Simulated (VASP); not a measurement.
# MnS with LDA: from relaxation to properties, part 3 of 5

Wanted: the relaxed cell of MnS and its properties. The cell is invented: it takes the structure of a Materials Project entry for MnSe (space group 225 there), with some of its atoms replaced by other elements, volume scaled by an estimate. It may not be a known or stable phase. The atoms of the start are displaced at random from the sites of a Fm-3m cell.

VASP 6.6.1, plane waves and PAW; the level of theory is named at each step.

Still holding for the runs below: The cell holds one magnetic atom, so no antiferromagnetic order fits into it. Experiment finds antiferromagnetic order in this phase (below 150 K, arxiv:1108.4537), so this ferromagnetic run describes another state. The k-mesh is coarse for a metal.

So far, moment of the cell, from the last line of the log (μB): step 2 (rough relaxation of the start cell) 3.78; step 3 (relaxing cell and atoms (LDA)) 3.28.

### 5. Single point with fields (LDA)

Level of this step: LDA, spin-polarised from a ferromagnetic start (one magnetic atom a cell); plane waves and PAW (Mn_pv, S) (VASP).

A single point on the relaxed cell gives a clean self-consistent state, with density, ELF and potential written out.

File INCAR:

```
SYSTEM = MnS
PREC = Accurate
ENCUT = 400
EDIFF = 1E-06
NELM = 100
ISMEAR = 0
SIGMA = 0.05
LREAL = .FALSE.
ALGO = Normal
GGA = CA
NBANDS = 16
ISPIN = 2
MAGMOM = 4 0
LMAXMIX = 4
LORBIT = 11
LWAVE = .FALSE.
LCHARG = .TRUE.
ISIF = 2
LELF = .TRUE.
LVHAR = .TRUE.
```

File POSCAR:

```
MnS
1.0
    0.0000000000      2.3750075588      2.3750075588
    2.3750075588      0.0000000000      2.3750075588
    2.3750075588      2.3750075588      0.0000000000
Mn S
1 1
Direct
    0.5000000000      0.5000000000      0.5000000000
    0.0000000000      0.0000000000      0.0000000000
```

File KPOINTS:

```
Automatic mesh
0
Gamma
7 7 7
0 0 0
```

Potentials, in the order of the species: Mn_pv and S (LDA family, release 64).

On the command line:

```
$ mpirun -np 1 vasp_std
```

Output:

```text
[... set-up lines as in an earlier step ...]
 entering main loop
       N       E                     dE             d eps       ncg     rms          rms(c)
[... 15 cycles as in an earlier step ...]
   1 F= -.15379187E+02 E0= -.15377960E+02  d E =-.245494E-02  mag=     3.2827
```

It took 5 s on 1 MPI rank of Intel Xeon 6975P-C (Granite Rapids), shared host; peak memory 0.13 GiB.

Parts of OUTCAR (step 5):

```text
   NELECT =      19.0000    total number of electrons

 E-fermi :   9.6343

[... 27 parts as in an earlier step ...]

[... 2 further parts left out ...]
```

With spin, VASP writes an ELF for each channel.

This step gave:

| Quantity | Value |
| --- | --- |
| SCF cycles | 15 |

Valence electrons inside each PAW sphere by angular momentum. Sphere charges, by row:

```csv
atom,s (e),p (e),d (e),tot (e)
Mn1,0.28,6.257,5.181,11.72
S2,1.321,2.417,0,3.739
```

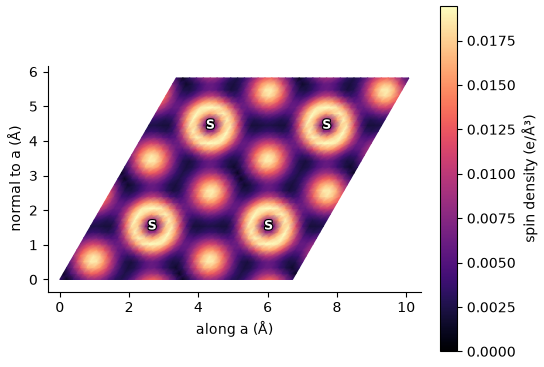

Spin density in the ac plane at fractional y = 0.000, with atoms of S within 0.2 Å of it. The map starts off the cell's origin, so that atoms lie inside it.

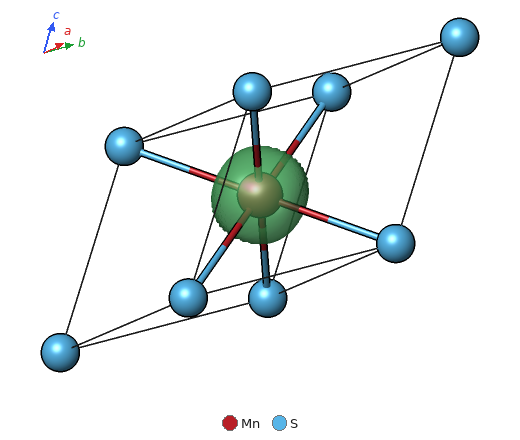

Surface of spin density = 0.4 e/Å³, which holds about 70 % of the integral of its size. Bonds to atoms that aren't drawn are left out.

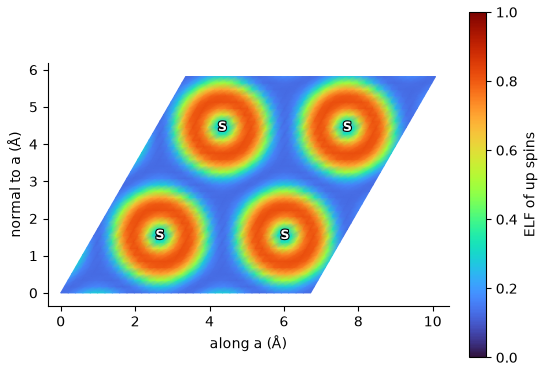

ELF of up spins in the ac plane at fractional y = 0.000, with atoms of S within 0.2 Å of it. It is the smooth field of the valence electrons, not physical close to the nuclei. The map starts off the cell's origin, so that atoms lie inside it.

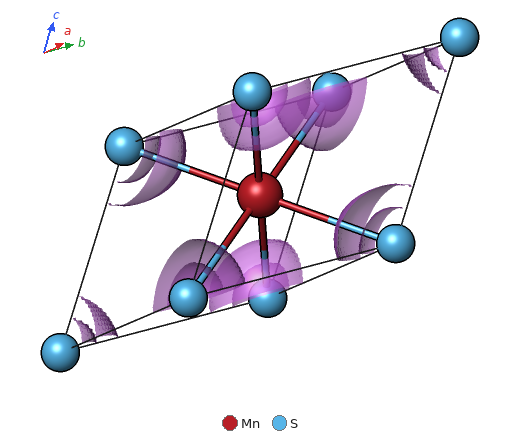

Surface of ELF of up spins = 0.77. Bonds to atoms that aren't drawn are left out.

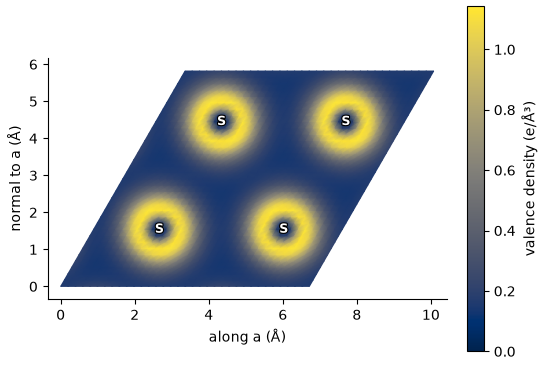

Valence density in the ac plane at fractional y = 0.000, with atoms of S within 0.2 Å of it. It is the smooth field of the valence electrons, not physical close to the nuclei. The map starts off the cell's origin, so that atoms lie inside it.

In this run the pressure is -0.11 GPa, small enough to go on.

### 6. Bands along the symmetry lines (LDA)

This step: LDA, spin-polarised from a ferromagnetic start; plane waves and PAW (Mn_pv, S) (VASP 6.6.1).

The mesh alone shows little of the dispersion and can miss band extrema, so KPOINTS_OPT adds a path through the symmetry points after the self-consistent cycle.

File INCAR:

```
SYSTEM = MnS
PREC = Accurate
ENCUT = 400
EDIFF = 1E-06
NELM = 100
ISMEAR = 0
SIGMA = 0.05
LREAL = .FALSE.
ALGO = Normal
GGA = CA
NBANDS = 22
ISPIN = 2
MAGMOM = 3.055 0.047
LMAXMIX = 4
LORBIT = 11
LWAVE = .FALSE.
LCHARG = .FALSE.
```

POSCAR is that of step 5.

KPOINTS is that of step 5.

File KPOINTS_OPT:

```
Line mode
16
Line-mode
Reciprocal
  0.00000000   0.00000000   0.00000000 GAMMA
  0.50000000   0.00000000   0.50000000 X

  0.50000000   0.00000000   0.50000000 X
  0.50000000   0.25000000   0.75000000 W

  0.50000000   0.25000000   0.75000000 W
  0.37500000   0.37500000   0.75000000 K

  0.37500000   0.37500000   0.75000000 K
  0.00000000   0.00000000   0.00000000 GAMMA

  0.00000000   0.00000000   0.00000000 GAMMA
  0.50000000   0.50000000   0.50000000 L

  0.50000000   0.50000000   0.50000000 L
  0.62500000   0.25000000   0.62500000 U

  0.62500000   0.25000000   0.62500000 U
  0.50000000   0.25000000   0.75000000 W

  0.50000000   0.25000000   0.75000000 W
  0.50000000   0.50000000   0.50000000 L

  0.50000000   0.50000000   0.50000000 L
  0.37500000   0.37500000   0.75000000 K

  0.62500000   0.25000000   0.62500000 U
  0.50000000   0.00000000   0.50000000 X
```

On the command line:

```
$ mpirun -np 1 vasp_std
```

Output:

```text
[... set-up lines as in an earlier step ...]
 entering main loop
       N       E                     dE             d eps       ncg     rms          rms(c)
DAV:   1     0.138578384691E+03    0.13858E+03   -0.83603E+03  1776   0.809E+02
DAV:   2    -0.101577027038E+02   -0.14874E+03   -0.13985E+03  1862   0.256E+02
DAV:   3    -0.165410481684E+02   -0.63833E+01   -0.62964E+01  2060   0.566E+01
DAV:   4    -0.165923727610E+02   -0.51325E-01   -0.51305E-01  1904   0.524E+00
DAV:   5    -0.165928907766E+02   -0.51802E-03   -0.51801E-03  2084   0.522E-01    0.149E+01
DAV:   6    -0.160030121045E+02    0.58988E+00   -0.59517E+00  1964   0.313E+01    0.116E+01
DAV:   7    -0.153972941712E+02    0.60572E+00   -0.14421E+00  1934   0.178E+01    0.621E+00
DAV:   8    -0.153809073287E+02    0.16387E-01   -0.34342E-02  2044   0.172E+00    0.336E+00
DAV:   9    -0.153792638566E+02    0.16435E-02   -0.10136E-02  2512   0.858E-01    0.655E-01
DAV:  10    -0.153786933154E+02    0.57054E-03   -0.44988E-03  1934   0.681E-01    0.344E-01
DAV:  11    -0.153790982604E+02   -0.40494E-03   -0.15163E-04  2144   0.128E-01    0.192E-01
DAV:  12    -0.153791832316E+02   -0.84971E-04   -0.98508E-05  2378   0.969E-02    0.873E-02
DAV:  13    -0.153791868999E+02   -0.36683E-05   -0.43193E-05  2142   0.329E-02    0.386E-02
DAV:  14    -0.153791866014E+02    0.29852E-06   -0.43823E-06  1766   0.216E-02
   1 F= -.15379187E+02 E0= -.15377962E+02  d E =-.245015E-02  mag=     3.2822
 Start KPOINTS_OPT (optional k-point list driver)
k-point batch [1-20\160]
       N       E                     dE             ncg
DAV:   1    -0.472370316307E+03   -0.88670E+04     1768
DAV:   2    -0.333989296094E+04   -0.28675E+04     1904
DAV:   3    -0.345756867397E+04   -0.11768E+03     2026
DAV:   4    -0.345852339012E+04   -0.95472E+00     1934
DAV:   5    -0.345853404345E+04   -0.10653E-01     2008
DAV:   6    -0.345853425974E+04   -0.21629E-03     2100
DAV:   7    -0.345853426512E+04   -0.53804E-05     1994
DAV:   8    -0.345853426525E+04   -0.13019E-06     1298
[...]
k-point batch [141-160\160]
       N       E                     dE             ncg
DAV:   1    -0.570955326522E+03   -0.14475E+05     1782
DAV:   2    -0.341091747612E+04   -0.28400E+04     1802
DAV:   3    -0.352663806610E+04   -0.11572E+03     2120
DAV:   4    -0.352763767917E+04   -0.99961E+00     2066
DAV:   5    -0.352764969890E+04   -0.12020E-01     2114
DAV:   6    -0.352764995318E+04   -0.25428E-03     2268
DAV:   7    -0.352764995956E+04   -0.63713E-05     2066
DAV:   8    -0.352764995971E+04   -0.15167E-06     1508
```

Wall time 26 s (1 MPI rank); peak memory 0.16 GiB.

OUTCAR, selected parts (step 6):

```text
   k-points           NKPTS =     20   k-points in BZ     NKDIM =     20   number of bands    NBANDS=     22

   NELECT =      19.0000    total number of electrons

 E-fermi :   9.6339

 spin component 1
 k-point     1 :       0.0000    0.0000    0.0000
  band No.  band energies     occupation
    ...
      8       6.7690      1.00000
      9       6.7690      1.00000
     10       7.7037      1.00000
     11       7.7037      1.00000
     12       7.7037      1.00000
     13      14.1357      0.00000
     14      19.3297      0.00000
     15      19.3297      0.00000
     16      19.3297      0.00000
     17      20.7437      0.00000
    ...

 k-point     2 :       0.1429    0.0000    0.0000
  band No.  band energies     occupation
    ...
      8       6.8120      1.00000
      9       6.8120      1.00000
     10       7.6727      1.00000
     11       8.9297      1.00000
     12       8.9297      1.00000
     13      15.1219      0.00000
     14      17.8978      0.00000
     15      19.1215      0.00000
     16      19.1215      0.00000
     17      21.4953      0.00000
    ...

  Total       -0.0044297     -0.0044297     -0.0044297      0.0000000     -0.0000000     -0.0000000
  in kB       -0.2648876     -0.2648876     -0.2648876      0.0000000     -0.0000000     -0.0000000
  external PRESSURE =      -0.2648876 kB  Pullay stress =       0.0000000 kB

 POSITION                                       TOTAL-FORCE (eV/Angst)
 -----------------------------------------------------------------------------------
      2.37501      2.37501      2.37501         0.000000     -0.000000      0.000000
      0.00000      0.00000      0.00000        -0.000000      0.000000     -0.000000
 -----------------------------------------------------------------------------------
    total drift:                                0.000000     -0.000000      0.000000

  FREE ENERGIE OF THE ION-ELECTRON SYSTEM (eV)
  ---------------------------------------------------
  free  energy   TOTEN  =       -15.3791866014 eV

  energy  without entropy=      -15.3767364473  energy(sigma->0) =      -15.37796152

 magnetization (x)
# of ion       s       p       d       tot
------------------------------------------
    1        0.048   0.033   2.973   3.055
    2        0.017   0.030   0.000   0.047
--------------------------------------------------
tot          0.066   0.063   2.973   3.102

[... 8 parts as in an earlier step ...]

[... 13 further parts left out ...]
```

Numbers from this step:

* SCF cycles: 14
* bands: 22
* pressure: -0.02649 GPa
* moment of the cell, from the last line of the log: 3.282 μB

Spin up. The electronic bands at the labelled points (eV, zero at the Fermi level; # counts the bands kept):

```csv
point,#5,#6,#7,#8,#9,#10,#11
Γ,-2.87,-1.93,-1.93,-1.93,4.50,9.70,9.70
X,-2.38,-1.69,-1.69,-0.87,2.05,6.44,12.93
W,-1.89,-1.68,-1.25,-1.16,6.25,8.11,8.11
K,-1.84,-1.50,-1.03,-0.53,3.87,7.35,9.94
Γ,-2.87,-1.93,-1.93,-1.93,4.50,9.70,9.70
L,-1.95,-1.42,2.10,2.10,3.22,5.94,5.94
U,-1.84,-1.50,-1.03,-0.53,3.87,7.35,9.94
W,-1.89,-1.68,-1.25,-1.16,6.25,8.11,8.11
L,-1.95,-1.42,2.10,2.10,3.22,5.94,5.94
K,-1.84,-1.50,-1.03,-0.53,3.87,7.35,9.94
jump to U,-1.84,-1.50,-1.03,-0.53,3.87,7.35,9.94
X,-2.38,-1.69,-1.69,-0.87,2.05,6.44,12.93
```

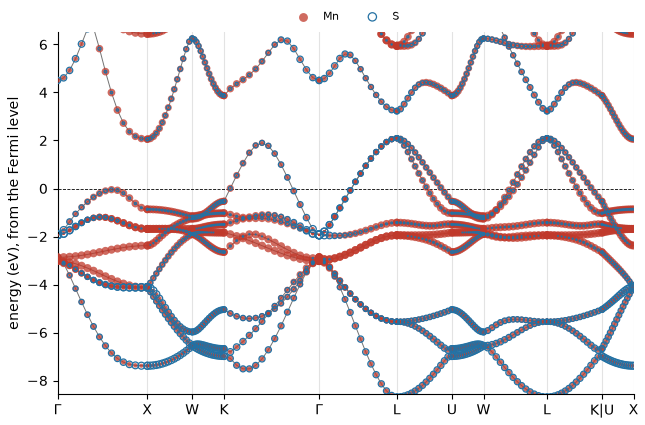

Electronic bands along the path; dots are coloured as in the legend, and their area grows with the weight.

Spin down. Electronic bands along the path, in eV, zero at the Fermi level; # counts the bands kept:

```csv
point,#1,#2,#3,#4,#5,#6,#7,#8
Γ,-1.73,-1.73,-1.73,-0.81,-0.81,-0.81,-0.70,-0.70
X,-7.07,-3.84,-3.84,-2.41,-0.06,1.06,1.06,1.38
W,-6.12,-6.12,-5.34,0.37,0.37,0.70,1.06,1.22
K,-6.61,-6.16,-4.32,-0.71,0.85,1.13,1.20,1.37
Γ,-1.73,-1.73,-1.73,-0.81,-0.81,-0.81,-0.70,-0.70
L,-8.20,-4.58,-4.58,0.69,0.69,1.09,3.55,3.89
U,-6.61,-6.16,-4.32,-0.71,0.85,1.13,1.20,1.37
W,-6.12,-6.12,-5.34,0.37,0.37,0.70,1.06,1.22
L,-8.20,-4.58,-4.58,0.69,0.69,1.09,3.55,3.89
K,-6.61,-6.16,-4.32,-0.71,0.85,1.13,1.20,1.37
jump to U,-6.61,-6.16,-4.32,-0.71,0.85,1.13,1.20,1.37
X,-7.07,-3.84,-3.84,-2.41,-0.06,1.06,1.06,1.38
```

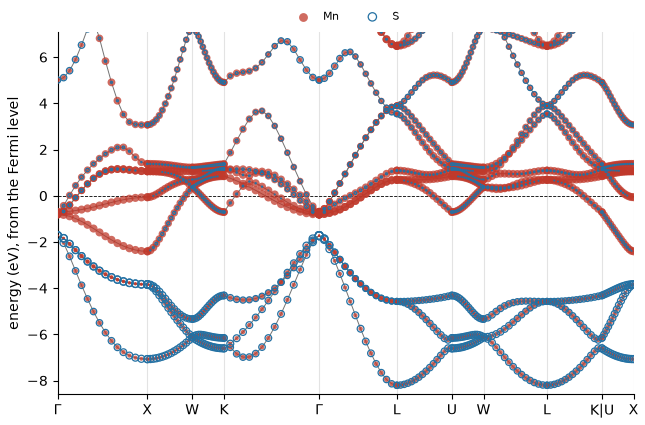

Electronic bands along the path; dots are coloured as in the legend, and their area grows with the weight.

There is no gap at this level.

Spin up: of the bands kept, 2 cross the Fermi level on this path. Spin down: of the bands kept, 5 cross the Fermi level on this path.

[end of part 3 of 5]

[Lines on the potential files, build, host, timing and source positions are cut from VASP's logs without a mark.]

[Logs are printed without paths, hosts, clocks, repeated set-up lines and the standing remarks that a program may print on its own settings, such as how far it seeks lower states.]

[Hosts, paths, dates, database ids (printed as entryN), source tags and the programs' standing remarks are cut or masked in the printed files.]

[A measured line is paired with the nearest computed mode of its activity, which favours agreement.]

[In band tables of VASP the shares of atoms and orbitals are scaled to a sum of 1 inside the atoms' spheres.]
